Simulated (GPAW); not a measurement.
# X-ray absorption near the Cu K edge of CuPd beside the emission into the same level

CuPd in the cubic space group Pm3̄m, a = 2.988 Å. The absorbing Cu atom has eight Pd at 2.59 Å and six Cu at 2.99 Å as nearest neighbours. The Cu K edge was computed with LDA in GPAW, from dipole transitions into the empty bands. The core level stays filled, so the final states are those of the ground state. The lines are broadened by a Gaussian of 1.55 eV full width that widens to 3.5 eV at 25 eV.

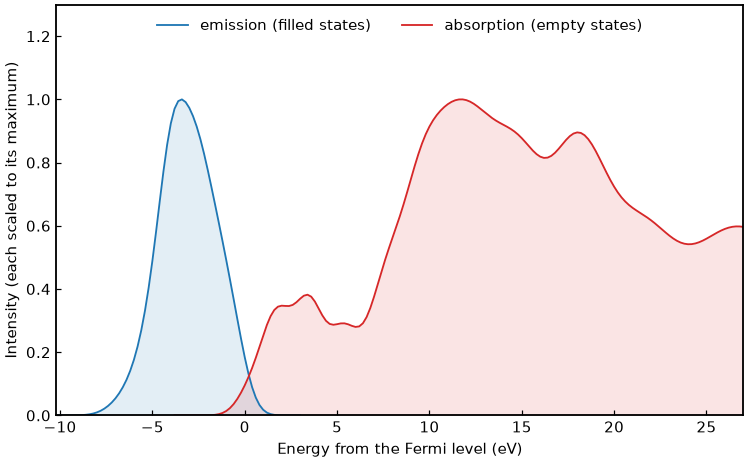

The emission is strongest 3.4 eV below the Fermi level, the absorption 11.7 eV above it. There is no gap on the mesh used, so the filled and empty parts meet. Both parts show the p character at the Cu atom: emission that of the filled bands, absorption that of the empty ones. Such bands belong to the neighbours as well. The missing core hole would change the absorption, in the first few eV most of all.

Wall times of the underlying runs (GPAW, LDA, CuPd, 2 atoms, cutoff 430 eV), all on 2 MPI ranks of Arm Neoverse V2, shared host:

| run | k-mesh | spectrum's k-mesh | empty bands | wall time |
| --- | --- | --- | --- | --- |
| SCF | 8×8×8 | – | – | 6.2 s |
| core-level spectrum | 11×11×11 | 9×9×9 | 24 | 14 s |
